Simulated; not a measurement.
# Si2Br3: from a guess to a relaxed structure

The task: take a trial cell of Si2Br3 to zero force and stress.

Method: DFT PBE, scalar-relativistic, plane waves, PAW.

1 further run of the same task is left out (it didn't finish).

### 1 Starting point

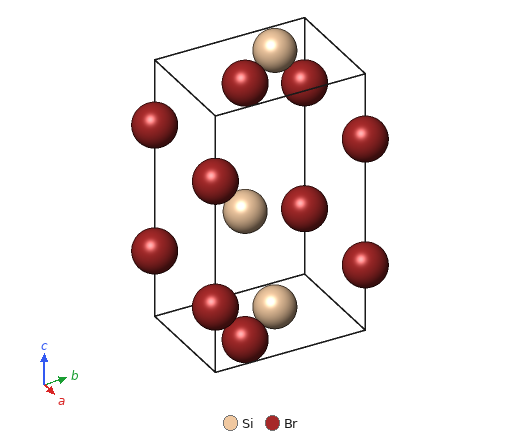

Start, viewed slightly off an axis; silicon light orange, bromine red. Atoms on the faces are drawn again on the opposite ones.

Structure file:

```cif
data_structure
_symmetry_space_group_name_H-M 'P-6m2'
_symmetry_Int_Tables_number 187
_cell_length_a 4.9056
_cell_length_b 4.9056
_cell_length_c 6.0239
_cell_angle_alpha 90.000
_cell_angle_beta 90.000
_cell_angle_gamma 120.000
_cell_volume 125.54
loop_
_atom_site_label
_atom_site_type_symbol
_atom_site_symmetry_multiplicity
_atom_site_Wyckoff_symbol
_atom_site_fract_x
_atom_site_fract_y
_atom_site_fract_z
_atom_site_occupancy
Si1 Si 1 f 0.66667 0.33333 0.50000 1
Si2 Si 1 c 0.33333 0.66667 0.00000 1
Br1 Br 2 g 0.00000 0.00000 0.74540 1
Br2 Br 1 e 0.66667 0.33333 0.00000 1
```

Recipe of the guess: species swapped into a database cell of Fe3Ge2 (P-6m2, No. 187), with Br on the Fe sites and Si on the Ge sites. Its size is a rough estimate.

### 2 Probe: one point on a coarse mesh

The input, input.yaml:

```yaml
crystal:
  lattice:
    - [4.90557602, 0.0, 0.0]
    - [-2.45278801, 4.24835345, 0.0]
    - [0.0, 0.0, 6.02386959]
  atoms:
    - { symbol: Si, position: [0.66666667, 0.33333333, 0.5] }
    - { symbol: Si, position: [0.33333333, 0.66666667, 0.0] }
    - { symbol: Br, position: [0.0, 0.0, 0.74540001] }
    - { symbol: Br, position: [0.0, 0.0, 0.25459999] }
    - { symbol: Br, position: [0.66666667, 0.33333333, 0.0] }
basis:
  ecutwfc: 420
kpoints:
  mp_grid: { grid: [6, 6, 4] }
hamiltonian:
  xc: pbe
scf:
  occupations: { method: gaussian, width: 0.1 }
  lower_state_search: "off"
output:
  forces: true
  stress: true
  eigenvalues: true
```

Command:

```bash
$ dft run input.yaml --threads 1 --pin off --max-ram 2560MiB --backend cpu --events-out ev --progress --plain --runs-dir out
```

Standard output, shortened:

```text
Warning: RAYON_NUM_THREADS=1 ignored (pool sized by the plan → 1); use --threads N
[...]
Pseudopotentials: kind: paw
Pseudopotential: Si, paw, valence charge 4, recommended cutoff 420 eV (normal), Si.paw
Pseudopotential: Br, paw, valence charge 7, recommended cutoff 420 eV (normal), Br.paw
Functional definition: PBE
[...]
Crystal: 5 atoms, lattice volume = 125.541 Å³
Basis set: ecut = 420 eV, 2427 PW (Γ), exchange–correlation on 72×72×90 points (8 copies of the dense FFT grid, shifted against one another)
Bands: 20, of which v1, the nominal top of the filled ones, is band 15 counted from 1 (14 counted from 0)
Symmetry: 12 space group operations
Space group: P-6m2 (ITA 187), of the structure as read, at distance tolerance 5.0e-5 Å
[...]
Fermi energy:    5.913122 eV
[...]
--- Forces (eV/Å), atoms counted from 1 ---
  atom   1  Si     0.00000000     0.00000000     0.00000000
  atom   2  Si     0.00000000     0.00000000     0.00000000
  atom   3  Br     0.00000000    -0.00000000    -0.44221817
  atom   4  Br     0.00000000    -0.00000000     0.44221817
  atom   5  Br    -0.00000000    -0.00000000     0.00000000
[...]
--- Stress (GPa, compression-positive) ---
       -1.170776      -0.000000       0.000000
        0.000000      -1.170776       0.000000
        0.000000       0.000000      10.364302
  P = ⅓ Tr σ = 2.6743 GPa (26.743 kbar)
--- Band table (eV; the first three rows and the last of 21) ---
  k-point 0: bands = ["-10.9207", "-9.2479", "-8.8476", "-1.7328", "-0.6914", "0.6260", "0.6260", "0.8923", "1.8363", "1.9267", "1.9267", "3.0786", "3.0786", "5.5025", "5.8579", "5.8579", "6.5522", "8.0734", "8.0734", "8.8106"]
[...]
```

Wall time 10 s (1 thread of Intel Xeon at 2.50GHz (Skylake/Cascade Lake), shared host); peak memory 0.35 GiB.

The probe gives pressure 2.7 GPa, largest force 0.44 eV/Å, gap on this mesh none (metal). A guess like this is first relaxed loosely on the coarse mesh.

[end of part 1 of 3]
